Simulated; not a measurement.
# Monte Carlo simulation of the spins in CaFe₂As₂

CaFe₂As₂ (space group Fmmm, No. 69), with a = 5.488 Å, b = 5.495 Å and c = 11.802 Å. Classical Heisenberg spins (576 of them), simulated by Monte Carlo with exchange couplings computed with PBEsol.

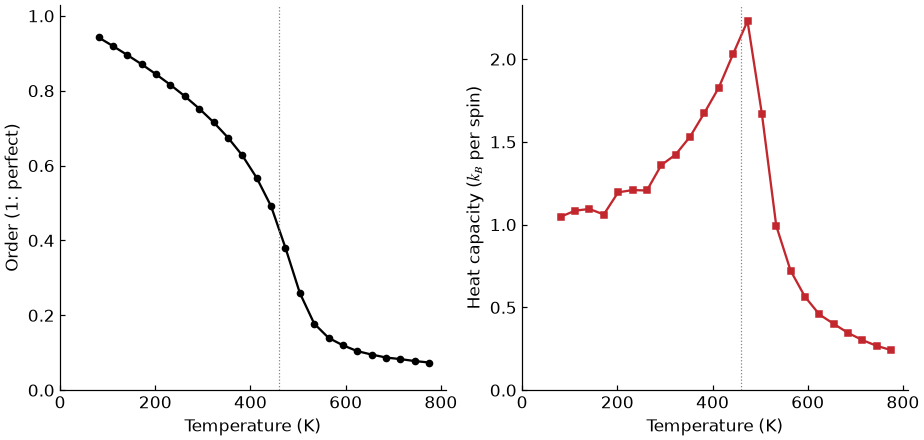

The heat capacity peaks near 459 K, where the antiferromagnetic order breaks down; the grid of temperatures makes this uncertain by some 30 K. Mean-field theory with the same couplings puts the transition at 660 K, about 40 % higher, because it leaves out the fluctuations of neighbouring spins. Couplings and temperature belong to the order that was computed; the real material may order differently. Above the peak a little order remains because the simulated piece of crystal is finite, and the scatter of the points is statistical. Towards low temperature the heat capacity tends to one k_B per spin, not to zero: the spins are classical vectors.

The run (SCF, exchange couplings and bands, from a saved state, PBEsol, spin-polarised, CaFe2As2, 10 atoms, k-mesh 10×5×10, cutoff 420 eV) took 63 min on 8 threads of Intel Xeon at 2.70GHz, shared host. The earlier runs whose files it reads are not counted.
